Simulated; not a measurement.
# C₂H₇NS: a spread of methods and bases

How do the results and run time of C₂H₇NS respond when the settings are drawn wide?

The runs use an electronic-structure code, Gaussian basis; the settings change from run to run.

**1. The molecule**

An earlier PBE0-D4 in a triple-zeta def2 set relaxation fixed the geometry.

11 atoms, charge 0, spin multiplicity 1.

Atoms are counted from 1 here; the program's logs count them from 0.

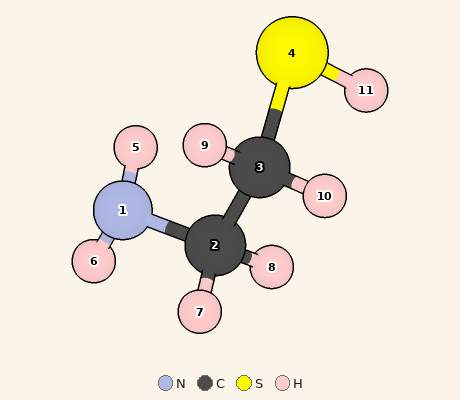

The structure; nitrogen light blue, carbon dark grey, sulfur yellow, hydrogen pink; atoms are numbered from 1 in the order of the file.

**2. PBE0/ANO-RCC-VTZP**

Set apart from the defaults: coordinates scaled by 0.96, a grid of angular degree 11, D3(BJ) with three-body dispersion.

in.yaml reads:

```yaml
crystal:
  periodic: [false, false, false]
  atoms:
    - {symbol: N, position_ang: [-0.348840, 1.320403, -0.547432]}
    - {symbol: C, position_ang: [-0.251856, 0.433172, 0.518802]}
    - {symbol: C, position_ang: [0.795059, -0.546080, 0.273044]}
    - {symbol: S, position_ang: [0.501452, -1.555906, -1.115775]}
    - {symbol: H, position_ang: [-0.553757, 0.826087, -1.360855]}
    - {symbol: H, position_ang: [-1.064511, 1.960597, -0.403978]}
    - {symbol: H, position_ang: [0.007843, 0.975164, 1.382346]}
    - {symbol: H, position_ang: [-1.150173, -0.081720, 0.740290]}
    - {symbol: H, position_ang: [1.694513, -0.053405, 0.053760]}
    - {symbol: H, position_ang: [0.951255, -1.151787, 1.112852]}
    - {symbol: H, position_ang: [-0.518296, -2.181052, -0.633277]}
basis:
  gaussian: {orbitals: ANO-RCC-VTZP, final_grid: {core_spheres: 5, valence_spheres: 4, degree: 11}}
hamiltonian: {xc: {name: PBE0}, dispersion: d3bjatm}
output: {forces: true}
```

Run with:

```bash
$ dft run in.yaml --threads 2 --pin off --events-out ev --progress --plain --max-ram 4352MiB
```

Output, cut to the lines that bear on the results:

```text
Functional definition: PBE0
  name "PBE0"
  cite "Adamo & Barone, J. Chem. Phys. 110, 6158 (1999) doi:10.1063/1.478522"
  cite "Perdew, Burke & Ernzerhof, Phys. Rev. Lett. 77, 3865 (1996) doi:10.1103/PhysRevLett.77.3865"
  parent pbe
[...]
1458 factors; their error is unknown
[...]
mean field -14538.37152250 eV, -534.2752989896 hartree, gradient 5.5e-5 eV, S^2 0.000000; 0 other end points of the search recorded, 0 dependent functions left out
[...]
reference -14538.37156676 eV, -534.2753006162 hartree; 21, 21 occupied and 201, 201 virtual orbitals, 1458 factors
Total energy: -14538.57003327 eV, -534.2825941261 hartree
Relativity: scalar
Atom 0 at    -0.348840     1.320403    -0.547432 Å, force     1.080247     1.207132    -0.600166 eV/Å
Atom 1 at    -0.251856     0.433172     0.518802 Å, force     0.009279     0.034832     0.507558 eV/Å
Atom 2 at     0.795059    -0.546080     0.273044 Å, force    -0.025722    -0.593712     0.193935 eV/Å
Atom 3 at     0.501452    -1.555906    -1.115775 Å, force     1.180051    -0.341376    -2.107455 eV/Å
Atom 4 at    -0.553757     0.826087    -1.360855 Å, force    -0.292178    -0.885533    -1.744314 eV/Å
Atom 5 at    -1.064511     1.960597    -0.403978 Å, force    -1.348682     1.346864     0.271206 eV/Å
Atom 6 at     0.007843     0.975164     1.382346 Å, force     0.424497     0.785248     1.418360 eV/Å
Atom 7 at    -1.150173    -0.081720     0.740290 Å, force    -1.503436    -0.724510     0.485251 eV/Å
Atom 8 at     1.694513    -0.053405     0.053760 Å, force     1.506967     0.808118    -0.297701 eV/Å
Atom 9 at     0.951255    -1.151787     1.112852 Å, force     0.301934    -0.886148     1.315656 eV/Å
Atom 10 at    -0.518296    -2.181052    -0.633277 Å, force    -1.332957    -0.750916     0.557670 eV/Å
Dipole moment:    -0.292674     0.025163     0.319712 e Å
```

Run time: 8 s. Hardware: 2 threads of AMD EPYC 7B13, shared host; peak memory 0.78 GiB.

Largest force 2.439 eV/Å, dipole 2.09 D.

**3. CCSD/STO-3G**

Options: multiplicity 3.

in.yaml reads:

```yaml
crystal:
  periodic: [false, false, false]
  atoms:
    - {symbol: N, position_ang: [-0.363375, 1.375419, -0.570242]}
    - {symbol: C, position_ang: [-0.262350, 0.451221, 0.540419]}
    - {symbol: C, position_ang: [0.828187, -0.568834, 0.284420]}
    - {symbol: S, position_ang: [0.522346, -1.620735, -1.162266]}
    - {symbol: H, position_ang: [-0.576830, 0.860507, -1.417557]}
    - {symbol: H, position_ang: [-1.108866, 2.042288, -0.420810]}
    - {symbol: H, position_ang: [0.008169, 1.015795, 1.439943]}
    - {symbol: H, position_ang: [-1.198097, -0.085125, 0.771136]}
    - {symbol: H, position_ang: [1.765118, -0.055630, 0.056000]}
    - {symbol: H, position_ang: [0.990890, -1.199778, 1.159221]}
    - {symbol: H, position_ang: [-0.539892, -2.271929, -0.659664]}
basis:
  gaussian: {orbitals: STO-3G}
magnetization: {spin_polarized: true, initial_magnetization: 2}
hamiltonian: {xc: {name: HF}}
correlation: {method: ccsd}
```

Same command.

Output, cut to the lines that bear on the results:

```text
Functional definition: HF
  name "HF"
  cite "Fock, Z. Phys. 61, 126 (1930) doi:10.1007/BF01340294"
  parent pbe
[...]
409 factors; integrals over basis functions are off by at most 3.3e-5 eV
[...]
mean field -14299.69662252 eV, -525.5041581951 hartree, gradient 1.3e-6 eV, S^2 2.015993; 1 other end points of the search recorded, 0 dependent functions left out
8 core orbitals not correlated: weight in the atoms' cores, before any rotation towards them, 1.000 or more for the frozen orbitals, at most 0.000 for the correlated occupied ones
reference -14299.69662252 eV, -525.5041581951 hartree; 14, 12 occupied and 9, 11 virtual orbitals, 409 factors
second order -4.21094686 eV of doubles, -0.00000000 eV of singles
cycle   1  -5.21281499 eV  change    -1.0e0 eV  update   7.5e-2
[...]
cycle  13  -5.79682896 eV  change   -4.2e-7 eV  update   1.6e-5
Total energy: -14305.49345148 eV, -525.7171877303 hartree
```

It took 0.7 s on 2 threads of AMD EPYC 7B13, shared host.

⟨S²⟩ 2.016, T1 0.030.

**4. B97M-V/cc-pVTZ**

in.yaml, as its differences from that of step 3:

```diff
@@ -15,5 +15,4 @@
 basis:
-  gaussian: {orbitals: STO-3G}
-magnetization: {spin_polarized: true, initial_magnetization: 2}
-hamiltonian: {xc: {name: HF}}
-correlation: {method: ccsd}
+  gaussian: {orbitals: cc-pVTZ}
+hamiltonian: {xc: {name: B97M-V}}
+output: {forces: true}
```

Same command.

Output, cut to the lines that bear on the results:

```text
Functional definition: B97M-V
  name "B97M-V"
  cite "Mardirossian & Head-Gordon, J. Chem. Phys. 142, 074111 (2015) doi:10.1063/1.4907719"
  cite "Becke, J. Chem. Phys. 107, 8554 (1997) doi:10.1063/1.475007"
  cite "Vydrov & Van Voorhis, J. Chem. Phys. 133, 244103 (2010) doi:10.1063/1.3521275"
  # Of w^i u^j: cxij and so on, Table III.
[...]
  gx(w, u) = cx00 + cx01*u + cx02*u^2 + (cx10 + cx11*u)*w
  gss(w, u) = css00 + css02*u^2 + css10*w + (css32*w^3 + css42*w^4)*u^2
  gos(w, u) = cos00 + cos01*u + cos03*u^3 + cos10*w + cos32*w^3*u^2
[...]
      + integral(e_c_pw_mod_opposite_spin*gos(b97_w_opposite, b97_u_opposite)) + vv10(b, c)
1191 factors; their error is unknown
[...]
mean field -14512.34812389 eV, -533.3189567303 hartree, gradient 5.4e-5 eV, S^2 0.000000; 0 other end points of the search recorded, 0 dependent functions left out
[...]
Atom 1 at    -0.262350     0.451221     0.540419 Å, force    -0.120430    -0.049018     0.135845 eV/Å
Atom 2 at     0.828187    -0.568834     0.284420 Å, force     0.174535     0.115039     0.220769 eV/Å
Atom 3 at     0.522346    -1.620735    -1.162266 Å, force    -0.040682    -0.085330    -0.088215 eV/Å
Atom 4 at    -0.576830     0.860507    -1.417557 Å, force    -0.050410     0.102270     0.212484 eV/Å
Atom 5 at    -1.108866     2.042288    -0.420810 Å, force     0.099053    -0.199182    -0.033375 eV/Å
Atom 6 at     0.008169     1.015795     1.439943 Å, force    -0.065809    -0.101851    -0.167392 eV/Å
Atom 7 at    -1.198097    -0.085125     0.771136 Å, force     0.148463     0.049790    -0.002308 eV/Å
Atom 8 at     1.765118    -0.055630     0.056000 Å, force    -0.187648    -0.098064     0.048911 eV/Å
Atom 9 at     0.990890    -1.199778     1.159221 Å, force    -0.030023     0.140085    -0.169487 eV/Å
Atom 10 at    -0.539892    -2.271929    -0.659664 Å, force     0.015410     0.013863    -0.003220 eV/Å
Dipole moment:    -0.288300     0.026168     0.289904 e Å
```

It took 9.5 s on 2 threads of AMD EPYC 7B13, shared host.

Largest force 0.304 eV/Å, dipole 1.97 D.

**5. RPBE/aug-cc-pVTZ**

Options: multiplicity 3, restricted open-shell orbitals, atoms shaken by 0.08 Å, D3(BJ) dispersion.

in.yaml reads:

```yaml
crystal:
  periodic: [false, false, false]
  atoms:
    - {symbol: N, position_ang: [-0.356369, 1.332794, -0.537983]}
    - {symbol: C, position_ang: [-0.208451, 0.448592, 0.643834]}
    - {symbol: C, position_ang: [0.739713, -0.472887, 0.158077]}
    - {symbol: S, position_ang: [0.483568, -1.715961, -1.153153]}
    - {symbol: H, position_ang: [-0.486408, 0.830161, -1.266636]}
    - {symbol: H, position_ang: [-1.020965, 2.146442, -0.432427]}
    - {symbol: H, position_ang: [0.029640, 1.102010, 1.587216]}
    - {symbol: H, position_ang: [-1.184229, 0.045048, 0.609921]}
    - {symbol: H, position_ang: [1.768337, -0.055922, -0.061132]}
    - {symbol: H, position_ang: [0.953753, -1.234589, 1.267559]}
    - {symbol: H, position_ang: [-0.521882, -2.206132, -0.655367]}
basis:
  gaussian: {orbitals: aug-cc-pVTZ}
magnetization: {spin_polarized: false, initial_magnetization: 2}
hamiltonian: {xc: {name: RPBE}, dispersion: d3bj}
output: {forces: true}
```

Launched as before.

Output, cut to the lines that bear on the results:

```text
Functional definition: RPBE
  name "RPBE"
  cite "Hammer, Hansen & Nørskov, Phys. Rev. B 59, 7413 (1999) doi:10.1103/PhysRevB.59.7413"
  cite "Perdew, Burke & Ernzerhof, Phys. Rev. Lett. 77, 3865 (1996) doi:10.1103/PhysRevLett.77.3865"
[...]
1384 factors; their error is unknown
[...]
mean field -14507.59324789 eV, -533.1442182602 hartree, gradient 9.9e-6 eV, S^2 2.000000; 11 other end points of the search recorded, 0 dependent functions left out
[...]
reference -14507.59330884 eV, -533.1442205001 hartree; 22, 20 occupied and 327, 329 virtual orbitals, 1384 factors
Total energy: -14508.71700961 eV, -533.1855157416 hartree
Atom 0 at    -0.356369     1.332794    -0.537983 Å, force     0.369808     5.931398     6.988845 eV/Å
Atom 1 at    -0.208451     0.448592     0.643834 Å, force    -1.590277     4.451245    -0.691642 eV/Å
Atom 2 at     0.739713    -0.472887     0.158077 Å, force     4.968536    -3.816180     1.768499 eV/Å
Atom 3 at     0.483568    -1.715961    -1.153153 Å, force     4.088340     2.548073    -2.128433 eV/Å
Atom 4 at    -0.486408     0.830161    -1.266636 Å, force    -1.059652    -4.149540    -6.832863 eV/Å
Atom 5 at    -1.020965     2.146442    -0.432427 Å, force     0.693959    -0.542625    -0.143126 eV/Å
Atom 6 at     0.029640     1.102010     1.587216 Å, force    -0.290889    -1.470884    -1.477882 eV/Å
Atom 7 at    -1.184229     0.045048     0.609921 Å, force    -1.552370    -1.279145     1.376965 eV/Å
Atom 8 at     1.768337    -0.055922    -0.061132 Å, force    -1.083912    -0.264389     0.157270 eV/Å
Atom 9 at     0.953753    -1.234589     1.267559 Å, force    -0.105203     0.635283    -1.470441 eV/Å
Atom 10 at    -0.521882    -2.206132    -0.655367 Å, force    -4.438341    -2.043236     2.452809 eV/Å
Dipole moment:    -0.133489     0.301301    -0.295763 e Å
```

It took 65 s on 2 threads of AMD EPYC 7B13, shared host; peak memory 1.9 GiB.

Largest force 9.174 eV/Å, dipole 2.13 D.

(Continued in part 2 of 2.)
